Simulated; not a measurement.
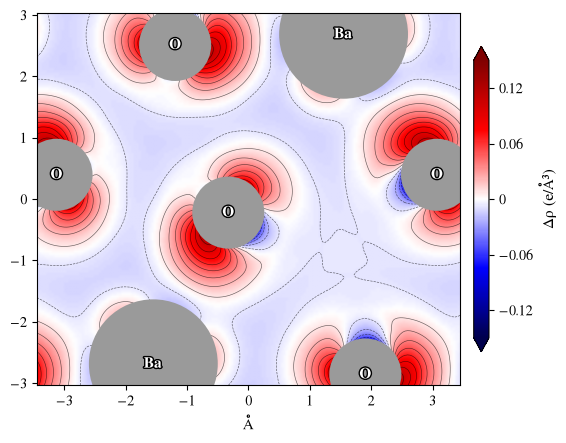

*Ba₂LaTaO₆. Density of the crystal less the densities of its Ba sublattice and of the rest (La, Ta and O), each computed alone with the atoms in place (the rest with spin, the Ba sublattice without): a map on the (001) plane of the conventional cell, with grey discs over the atomic cores. Cores are masked to 1.0 Å (Ba), 1.0 Å (La), 1.0 Å (Ta) and 0.6 Å (O).*

Space group R-3. The cell comes from a database of computed structures, not from a measurement.

All numbers below come from DFT PBE, scalar-relativistic, plane waves, PAW.

In a PAW calculation such maps are meaningful between the atoms, not at the nuclei.

**How does charge move when the Ba sublattice is put in?**

Over the whole cell, outside the masked cores, the largest gain lies at the edge of the masked core of O, and the largest loss lies at the edge of the masked core of O. About 0.6 e is rearranged for each Ba atom. By Bader's partition Ba carries +1.54 e, so it gives electrons to the rest.

**What is E(crystal) − E(Ba sublattice) − E(rest) for each Ba atom?**

E(crystal) − E(Ba sublattice) − E(rest) is −9.1 eV for each Ba atom (negative: bound). The references are the frozen sublattices, not the elements, so this isn't a formation energy. A moment in a sublattice run without spin would make it less negative.

Run times: 3 timed runs behind this (inputs of 2 to 10 atoms) took 6.7 to 50 s of wall time each, on 2 threads of Arm Neoverse V2. Launch command: `dft run input.yaml --threads 2 --pin off --max-ram 4096MiB --backend cpu --events-out ev --progress --plain --runs-dir out`. The hosts were shared, so the times are rough. The program was a development build.
